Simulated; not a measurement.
# Magnetic couplings in Fe₃ZnC

Fe₃ZnC, cubic, space group Pm3̄m (No. 221), a = 3.773 Å. The couplings belong to the ferromagnetic state, computed with PBEsol (a plane-wave cutoff of 420 eV and 10 × 10 × 10 k-points); the moments are 1.34 μB on Fe, counted near the atoms alone. They come from small turns of the moments, whose directions were held while everything else could respond. Energies follow E = −Σ J(ij) e(i)·e(j) over all i ≠ j (each pair enters twice) with unit vectors e; J > 0 favours parallel moments.

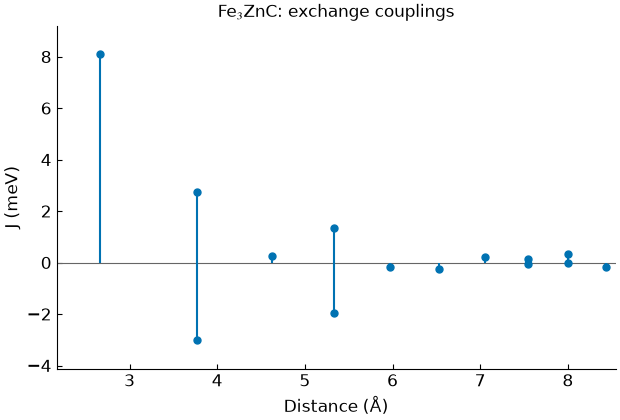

The strongest coupling, 8.10 meV, joins Fe–Fe pairs 2.67 Å apart (8 neighbours) and favours parallel moments. No pair farther apart than 5.34 Å has more than a tenth of the largest coupling. Not all pairs are satisfied: 27 % of the summed |J| works against the order that the crystal takes in this run. As a check, the couplings were set against total energies of other collinear orders: the costlier of the two lies 70.9 meV a magnetic atom above this state in self-consistent runs, and 71.1 meV by the couplings. This is the order of the calculation; it isn't set against experiment here. The cell is a computed one from the Materials Project, not a measured one.

The larger couplings, nearest first:

| pair | distance (Å) | neighbours | J (meV) |
| --- | --- | --- | --- |
| Fe–Fe | 2.67 | 8 | 8.10 |
| Fe–Fe | 3.77 | 6 | −3.01 to 2.72 |
| Fe–Fe | 5.34 | 12 | −1.97 to 1.36 |
| Fe–Fe | 8.00 | 24 | 0.00 to 0.33 |

What the underlying runs cost (PBEsol, spin-polarised, ZnFe3C, cutoff 420 eV), all on 4 threads of Arm Neoverse V1, shared host:

| run | atoms | k-mesh | wall time |
| --- | --- | --- | --- |
| SCF | 10 | 10×5×10 | 73 s |
| SCF | 10 | 10×10×5 | 40 s |
| SCF, exchange couplings and bands, from a saved state | 5 | 10×10×10 | 32 min |

Each time is that of one step. Some steps read the files of earlier runs, which need not all be listed here.
